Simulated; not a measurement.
## Run report: CH$_{7}$BOSSi, molecular dynamics (part 1 of 3)

- system: CH$_{7}$BOSSi, SMILES BS[SiH2]OC
- method: RKS revPBE-d3bj/6-31G*

The geometry comes from this level: PBE0-D4/def2-TZVP.

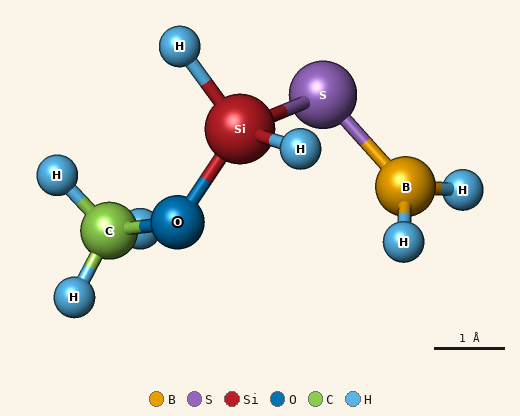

The structure as given in the input (ball-and-stick view, seen at a tilt). Bond lengths as drawn: B–H 1.19 Å, B–S 1.78 Å, C–H 1.09 to 1.10 Å, C–O 1.41 Å, H–Si 1.48 to 1.49 Å, O–Si 1.63 Å and S–Si 2.16 Å.

### Key numbers

- outcome: finished
- mean temperature over the second half: 298 K
- trajectory: 50 steps, 25 fs
- ensemble: nve
- temperature in the input: 500 K
- time step: 0.5 fs
- potential energy (last step): −22583.3224 eV
- mean-field energy (last step): −22582.6473 eV
- dispersion energy (last step): −0.6751 eV
- SCF solution under orbital rotations (last step): stable
- largest force (length of the vector) (last step): 2.000 eV/Å
- dipole moment (last step): 1.46 D
- hardware: 4 threads of Intel Xeon @ 2.50GHz, 15 GiB of memory available, shared host
- wall time: 95 s (CPU time 5.9 min)
- peak memory: 0.17 GiB

### Remarks

So short a trajectory is not equilibrated.

### Input file
```yaml
crystal:
  periodic: [false, false, false]
  atoms:
    - {symbol: B, position_ang: [-0.964587, 2.281102, 0.191110]}
    - {symbol: S, position_ang: [-1.763522, 0.719069, -0.103470]}
    - {symbol: Si, position_ang: [-0.421214, -0.565552, 0.989985]}
    - {symbol: O, position_ang: [1.021674, -0.724233, 0.242844]}
    - {symbol: C, position_ang: [1.184402, -1.267662, -1.049149]}
    - {symbol: H, position_ang: [-1.449896, 3.242356, -0.320987]}
    - {symbol: H, position_ang: [0.009713, 2.358209, 0.876075]}
    - {symbol: H, position_ang: [-0.137457, 0.010814, 2.318930]}
    - {symbol: H, position_ang: [-1.124286, -1.873214, 1.070245]}
    - {symbol: H, position_ang: [2.253210, -1.336827, -1.254438]}
    - {symbol: H, position_ang: [0.720578, -0.628692, -1.807322]}
    - {symbol: H, position_ang: [0.748382, -2.270468, -1.119725]}
basis:
  gaussian: {orbitals: "6-31G*"}
hamiltonian: {xc: {name: revPBE}, dispersion: d3bj}
md: {timestep: 0.5 fs, n_steps: 50, ensemble: nve, temperature: 500, initial_velocities: maxwell_boltzmann, seed: 995}
```

Launch command:
```bash
dft run in.yaml --threads 4 --pin off --events-out ev --progress --plain --max-ram 10444MiB
```

### What the program printed
```
Functional definition: revPBE
  name "revPBE"
  cite "Zhang & Yang, Phys. Rev. Lett. 80, 890 (1998) doi:10.1103/PhysRevLett.80.890"
  cite "Perdew, Burke & Ernzerhof, Phys. Rev. Lett. 77, 3865 (1996) doi:10.1103/PhysRevLett.77.3865"
  parameter kappa = 1.245
  parameter beta = 0.06672455060314922
  exchange = pbe_x(kappa = kappa, mu = beta*pi^2/3)
  correlation = pbe_c(beta = beta)
1175 factors; their error is unknown
mean field evaluation 1: about -22577.2998 eV, gradient 5.2e1 eV
mean field evaluation 2: about -22555.2419 eV, gradient 1.2e2 eV
mean field evaluation 4: about -22582.9820 eV, gradient 7.2e0 eV
mean field evaluation 8: about -22583.0951 eV, gradient 2.3e-1 eV
mean field evaluation 16: about -22583.0038 eV, gradient 2.2e-4 eV
mean field -22583.00380823 eV, -829.9100826425 hartree, gradient 4.1e-5 eV, S^2 0.000000; 0 other end points of the search recorded, 0 dependent functions left out
the calculation of the forces begins
reference -22583.00385222 eV, -829.9100842594 hartree; 28, 28 occupied and 69, 69 virtual orbitals, 1175 factors
md step     0: t =     0.00 fs  T =   500.0 K  F+E_penalty+E_count = -22583.68479999 eV  E_kin = 0.646300 eV  conserved = -22583.03849999 eV  (27 SCF iters)
these checks for a lower state are left out or cut short: starts, cluster_reference, orbital_swaps, neighbouring_geometries, increment
1175 factors; their error is unknown
mean field -22582.99397351 eV, -829.9097212233 hartree, gradient 1.6e-5 eV, S^2 0.000000; 0 other end points of the search recorded, 0 dependent functions left out
the calculation of the forces begins
reference -22582.99401748 eV, -829.9097228392 hartree; 28, 28 occupied and 69, 69 virtual orbitals, 1175 factors
md step     1: t =     0.50 fs  T =   492.9 K  F+E_penalty+E_count = -22583.67550630 eV  E_kin = 0.637118 eV  conserved = -22583.03838863 eV  (30 SCF iters, 3 dispersion substeps)
[... from here on the SCF iterations and repeated set-up lines of each step are left out, up to the last step ...]
md step     2: t =     1.00 fs  T =   473.2 K  F+E_penalty+E_count = -22583.64977797 eV  E_kin = 0.611673 eV  conserved = -22583.03810459 eV  (30 SCF iters, 3 dispersion substeps)
md step     3: t =     1.50 fs  T =   444.3 K  F+E_penalty+E_count = -22583.61197041 eV  E_kin = 0.574243 eV  conserved = -22583.03772727 eV  (30 SCF iters, 3 dispersion substeps)
md step     4: t =     2.00 fs  T =   410.5 K  F+E_penalty+E_count = -22583.56793446 eV  E_kin = 0.530589 eV  conserved = -22583.03734531 eV  (30 SCF iters, 3 dispersion substeps)
md step     5: t =     2.50 fs  T =   376.5 K  F+E_penalty+E_count = -22583.52363886 eV  E_kin = 0.486607 eV  conserved = -22583.03703185 eV  (31 SCF iters, 3 dispersion substeps)
md step     6: t =     3.00 fs  T =   346.0 K  F+E_penalty+E_count = -22583.48402305 eV  E_kin = 0.447195 eV  conserved = -22583.03682811 eV  (31 SCF iters, 3 dispersion substeps)
md step     7: t =     3.50 fs  T =   321.5 K  F+E_penalty+E_count = -22583.45233210 eV  E_kin = 0.415591 eV  conserved = -22583.03674128 eV  (30 SCF iters, 3 dispersion substeps)
md step     8: t =     4.00 fs  T =   304.2 K  F+E_penalty+E_count = -22583.42998054 eV  E_kin = 0.393227 eV  conserved = -22583.03675361 eV  (29 SCF iters, 3 dispersion substeps)
md step     9: t =     4.50 fs  T =   294.0 K  F+E_penalty+E_count = -22583.41680847 eV  E_kin = 0.379972 eV  conserved = -22583.03683689 eV  (29 SCF iters, 3 dispersion substeps)
md step    10: t =     5.00 fs  T =   289.8 K  F+E_penalty+E_count = -22583.41150427 eV  E_kin = 0.374538 eV  conserved = -22583.03696594 eV  (28 SCF iters, 3 dispersion substeps)
md step    11: t =     5.50 fs  T =   290.0 K  F+E_penalty+E_count = -22583.41199793 eV  E_kin = 0.374874 eV  conserved = -22583.03712403 eV  (29 SCF iters, 3 dispersion substeps)
md step    12: t =     6.00 fs  T =   292.8 K  F+E_penalty+E_count = -22583.41574712 eV  E_kin = 0.378449 eV  conserved = -22583.03729825 eV  (29 SCF iters, 3 dispersion substeps)
md step    13: t =     6.50 fs  T =   295.9 K  F+E_penalty+E_count = -22583.41996880 eV  E_kin = 0.382496 eV  conserved = -22583.03747261 eV  (30 SCF iters, 3 dispersion substeps)
md step    14: t =     7.00 fs  T =   297.3 K  F+E_penalty+E_count = -22583.42192936 eV  E_kin = 0.384309 eV  conserved = -22583.03762043 eV  (31 SCF iters, 3 dispersion substeps)
md step    15: t =     7.50 fs  T =   295.3 K  F+E_penalty+E_count = -22583.41939498 eV  E_kin = 0.381692 eV  conserved = -22583.03770256 eV  (31 SCF iters, 3 dispersion substeps)
md step    16: t =     8.00 fs  T =   289.0 K  F+E_penalty+E_count = -22583.41124551 eV  E_kin = 0.373568 eV  conserved = -22583.03767730 eV  (30 SCF iters, 3 dispersion substeps)
md step    17: t =     8.50 fs  T =   279.0 K  F+E_penalty+E_count = -22583.39809391 eV  E_kin = 0.360573 eV  conserved = -22583.03752046 eV  (30 SCF iters, 3 dispersion substeps)
md step    18: t =     9.00 fs  T =   267.2 K  F+E_penalty+E_count = -22583.38260162 eV  E_kin = 0.345352 eV  conserved = -22583.03724947 eV  (29 SCF iters, 3 dispersion substeps)
md step    19: t =     9.50 fs  T =   257.0 K  F+E_penalty+E_count = -22583.36914112 eV  E_kin = 0.332204 eV  conserved = -22583.03693721 eV  (31 SCF iters, 3 dispersion substeps)
md step    20: t =    10.00 fs  T =   252.2 K  F+E_penalty+E_count = -22583.36264869 eV  E_kin = 0.325957 eV  conserved = -22583.03669192 eV  (30 SCF iters, 3 dispersion substeps)
md step    21: t =    10.50 fs  T =   255.6 K  F+E_penalty+E_count = -22583.36695802 eV  E_kin = 0.330345 eV  conserved = -22583.03661271 eV  (30 SCF iters, 3 dispersion substeps)
md step    22: t =    11.00 fs  T =   268.1 K  F+E_penalty+E_count = -22583.38330675 eV  E_kin = 0.346569 eV  conserved = -22583.03673766 eV  (30 SCF iters, 3 dispersion substeps)
md step    23: t =    11.50 fs  T =   288.4 K  F+E_penalty+E_count = -22583.40975998 eV  E_kin = 0.372734 eV  conserved = -22583.03702623 eV  (30 SCF iters, 3 dispersion substeps)
md step    24: t =    12.00 fs  T =   312.9 K  F+E_penalty+E_count = -22583.44181171 eV  E_kin = 0.404425 eV  conserved = -22583.03738671 eV  (29 SCF iters, 3 dispersion substeps)
md step    25: t =    12.50 fs  T =   337.3 K  F+E_penalty+E_count = -22583.47377287 eV  E_kin = 0.436050 eV  conserved = -22583.03772323 eV  (29 SCF iters, 3 dispersion substeps)
md step    26: t =    13.00 fs  T =   357.6 K  F+E_penalty+E_count = -22583.50024413 eV  E_kin = 0.462272 eV  conserved = -22583.03797201 eV  (29 SCF iters, 3 dispersion substeps)
md step    27: t =    13.50 fs  T =   370.6 K  F+E_penalty+E_count = -22583.51714775 eV  E_kin = 0.479041 eV  conserved = -22583.03810678 eV  (29 SCF iters, 3 dispersion substeps)
md step    28: t =    14.00 fs  T =   374.5 K  F+E_penalty+E_count = -22583.52220951 eV  E_kin = 0.484086 eV  conserved = -22583.03812346 eV  (30 SCF iters, 3 dispersion substeps)
md step    29: t =    14.50 fs  T =   369.1 K  F+E_penalty+E_count = -22583.51506485 eV  E_kin = 0.477036 eV  conserved = -22583.03802848 eV  (31 SCF iters, 3 dispersion substeps)
md step    30: t =    15.00 fs  T =   355.4 K  F+E_penalty+E_count = -22583.49716992 eV  E_kin = 0.459335 eV  conserved = -22583.03783517 eV  (30 SCF iters, 3 dispersion substeps)
md step    31: t =    15.50 fs  T =   335.8 K  F+E_penalty+E_count = -22583.47157850 eV  E_kin = 0.434012 eV  conserved = -22583.03756648 eV  (30 SCF iters, 3 dispersion substeps)
md step    32: t =    16.00 fs  T =   313.5 K  F+E_penalty+E_count = -22583.44254996 eV  E_kin = 0.405291 eV  conserved = -22583.03725892 eV  (30 SCF iters, 3 dispersion substeps)
md step    33: t =    16.50 fs  T =   292.4 K  F+E_penalty+E_count = -22583.41494688 eV  E_kin = 0.377984 eV  conserved = -22583.03696253 eV  (31 SCF iters, 3 dispersion substeps)
md step    34: t =    17.00 fs  T =   276.0 K  F+E_penalty+E_count = -22583.39344260 eV  E_kin = 0.356710 eV  conserved = -22583.03673265 eV  (31 SCF iters, 3 dispersion substeps)
md step    35: t =    17.50 fs  T =   266.9 K  F+E_penalty+E_count = -22583.38164945 eV  E_kin = 0.345029 eV  conserved = -22583.03662001 eV  (31 SCF iters, 3 dispersion substeps)
md step    36: t =    18.00 fs  T =   266.7 K  F+E_penalty+E_count = -22583.38133602 eV  E_kin = 0.344679 eV  conserved = -22583.03665664 eV  (30 SCF iters, 3 dispersion substeps)
md step    37: t =    18.50 fs  T =   274.7 K  F+E_penalty+E_count = -22583.39193599 eV  E_kin = 0.355092 eV  conserved = -22583.03684426 eV  (30 SCF iters, 3 dispersion substeps)
md step    38: t =    19.00 fs  T =   288.8 K  F+E_penalty+E_count = -22583.41051298 eV  E_kin = 0.373359 eV  conserved = -22583.03715367 eV  (29 SCF iters, 3 dispersion substeps)
md step    39: t =    19.50 fs  T =   305.4 K  F+E_penalty+E_count = -22583.43222991 eV  E_kin = 0.394704 eV  conserved = -22583.03752618 eV  (31 SCF iters, 3 dispersion substeps)
md step    40: t =    20.00 fs  T =   319.8 K  F+E_penalty+E_count = -22583.45126954 eV  E_kin = 0.413383 eV  conserved = -22583.03788606 eV  (31 SCF iters, 3 dispersion substeps)
md step    41: t =    20.50 fs  T =   327.9 K  F+E_penalty+E_count = -22583.46204027 eV  E_kin = 0.423888 eV  conserved = -22583.03815209 eV  (31 SCF iters, 3 dispersion substeps)
md step    42: t =    21.00 fs  T =   326.6 K  F+E_penalty+E_count = -22583.46046757 eV  E_kin = 0.422216 eV  conserved = -22583.03825156 eV  (31 SCF iters, 3 dispersion substeps)
md step    43: t =    21.50 fs  T =   314.9 K  F+E_penalty+E_count = -22583.44513055 eV  E_kin = 0.406992 eV  conserved = -22583.03813866 eV  (32 SCF iters, 3 dispersion substeps)
md step    44: t =    22.00 fs  T =   294.1 K  F+E_penalty+E_count = -22583.41794073 eV  E_kin = 0.380122 eV  conserved = -22583.03781826 eV  (31 SCF iters, 3 dispersion substeps)
md step    45: t =    22.50 fs  T =   268.2 K  F+E_penalty+E_count = -22583.38401452 eV  E_kin = 0.346652 eV  conserved = -22583.03736287 eV  (31 SCF iters, 3 dispersion substeps)
md step    46: t =    23.00 fs  T =   242.6 K  F+E_penalty+E_count = -22583.35050921 eV  E_kin = 0.313605 eV  conserved = -22583.03690443 eV  (31 SCF iters, 3 dispersion substeps)
md step    47: t =    23.50 fs  T =   222.8 K  F+E_penalty+E_count = -22583.32457461 eV  E_kin = 0.287984 eV  conserved = -22583.03659035 eV  (31 SCF iters, 3 dispersion substeps)
md step    48: t =    24.00 fs  T =   212.4 K  F+E_penalty+E_count = -22583.31109954 eV  E_kin = 0.274582 eV  conserved = -22583.03651778 eV  (30 SCF iters, 3 dispersion substeps)
md step    49: t =    24.50 fs  T =   212.4 K  F+E_penalty+E_count = -22583.31122750 eV  E_kin = 0.274539 eV  conserved = -22583.03668823 eV  (30 SCF iters, 3 dispersion substeps)
these checks for a lower state are left out or cut short: starts, cluster_reference, orbital_swaps, neighbouring_geometries, increment
1175 factors; their error is unknown
mean field -22582.64727432 eV, -829.8969802632 hartree, gradient 2.5e-5 eV, S^2 0.000000; 0 other end points of the search recorded, 0 dependent functions left out
the calculation of the forces begins
reference -22582.64731808 eV, -829.8969818713 hartree; 28, 28 occupied and 69, 69 virtual orbitals, 1175 factors
1175 factors; their error is unknown
mean field evaluation 416: about -22582.7418 eV, gradient 2.7e-1 eV
mean field -22582.64727432 eV, -829.8969802632 hartree, gradient 2.5e-5 eV, S^2 0.000000; 1 other end points of the search recorded, 0 dependent functions left out
the calculation of the forces begins
reference -22582.64731808 eV, -829.8969818713 hartree; 28, 28 occupied and 69, 69 virtual orbitals, 1175 factors
md step    50: t =    25.00 fs  T =   220.7 K  F+E_penalty+E_count = -22583.32232569 eV  E_kin = 0.285315 eV  conserved = -22583.03701096 eV  (28 SCF iters, 3 dispersion substeps)
```

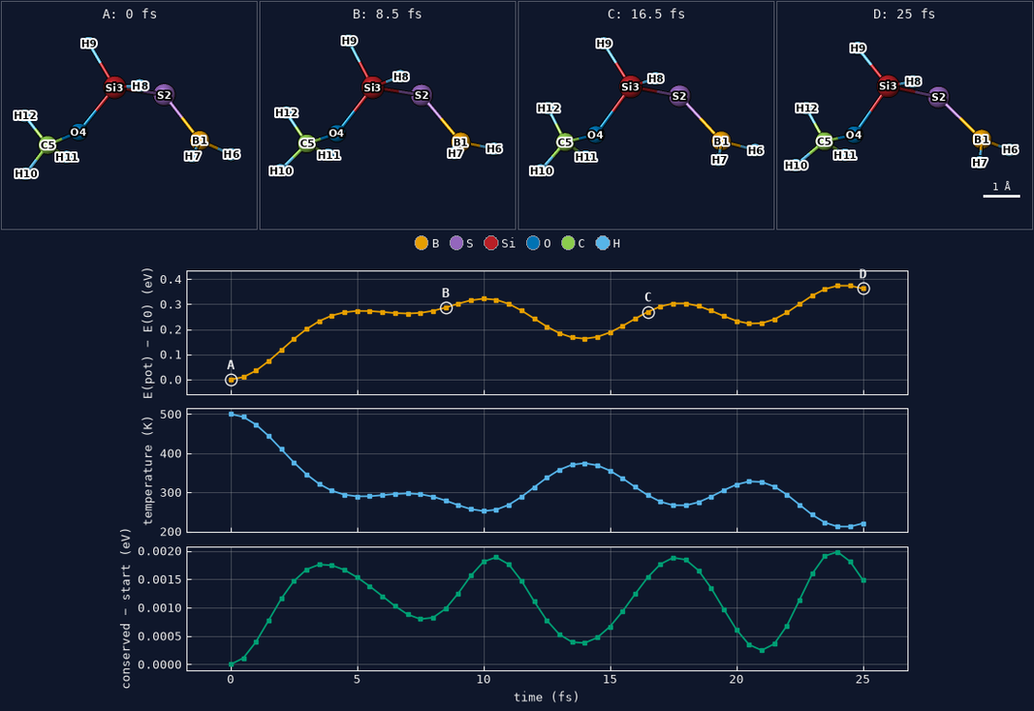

Frames of the molecular dynamics (ball-and-stick, seen at a tilt) above the curves, on which the letters mark them. The trajectory kept here has 51 frames over 25 fs. The temperature starts at 500 K, ranges from 212 to 500 K and averages 298 K over the second half. The potential energy ends 0.362 eV above its first value. The conserved quantity stays within 0.002 eV. After an unweighted best fit of the last frame on the first, the root-mean-square displacement is 0.23 Å, and H7 has moved furthest (0.38 Å).

```
Total energy: -22583.32236945 eV, -829.9217895515 hartree
Atom 0 at    -1.112446     2.415768     0.199846 Å, force    -0.218706    -0.864907    -0.910164 eV/Å
Atom 1 at    -1.689376     0.729437    -0.120302 Å, force    -0.442814     0.388840     0.133583 eV/Å
Atom 2 at    -0.423125    -0.634789     0.982959 Å, force     1.316960     0.724882     0.743022 eV/Å
Atom 3 at     1.144694    -0.686639     0.322366 Å, force    -0.965751    -0.931631    -1.482477 eV/Å
Atom 4 at     1.037566    -1.299847    -1.060521 Å, force     0.957804    -0.649589     1.512193 eV/Å
Atom 5 at    -1.678630     3.240034    -0.406795 Å, force    -0.734416     0.563583    -0.299356 eV/Å
Atom 6 at    -0.125422     2.732131     0.709587 Å, force     0.989861    -0.030435     1.009436 eV/Å
Atom 7 at    -0.138492    -0.107979     2.431054 Å, force    -0.491076    -0.561269    -0.913595 eV/Å
Atom 8 at    -1.086959    -1.956459     0.723249 Å, force    -0.099250     0.017287     0.400952 eV/Å
Atom 9 at     2.061339    -1.612038    -1.336210 Å, force    -0.042333     0.365246    -0.037951 eV/Å
Atom 10 at     0.621301    -0.604528    -1.774604 Å, force    -0.191072     0.577049    -0.399386 eV/Å
Atom 11 at     0.444844    -2.247023    -1.072750 Å, force    -0.079206     0.400944     0.243743 eV/Å
Dipole moment:     0.032836    -0.291243    -0.081267 e Å
```

### Trajectory as extended XYZ (Å, eV, eV/Å), 38 of the 51 frames kept, from step=0 to step=50
```
12
Properties=species:S:1:pos:R:3:forces:R:3 step=0 time_fs=0.0 energy=-22583.68480 temperature=500.0
B    -0.9646    2.2811    0.1911    0.0952   0.2465   0.0372
S    -1.7635    0.7191   -0.1035   -0.5235  -0.1734  -0.2687
Si   -0.4212   -0.5656    0.9900   -0.6117  -0.0785   0.3848
O     1.0217   -0.7242    0.2428    0.9971   0.2149   0.2442
C     1.1844   -1.2677   -1.0491   -0.0155  -0.1392  -0.2858
H    -1.4499    3.2424   -0.3210   -0.0941   0.2081  -0.1125
H     0.0097    2.3582    0.8761    0.2119   0.0367   0.1438
H    -0.1375    0.0108    2.3189    0.0465   0.1009   0.2349
H    -1.1243   -1.8732    1.0702   -0.1761  -0.2451   0.0470
H     2.2532   -1.3368   -1.2544    0.3904  -0.0235  -0.0766
H     0.7206   -0.6287   -1.8073   -0.1629   0.2177  -0.2886
H     0.7484   -2.2705   -1.1197   -0.1572  -0.3650  -0.0596
```
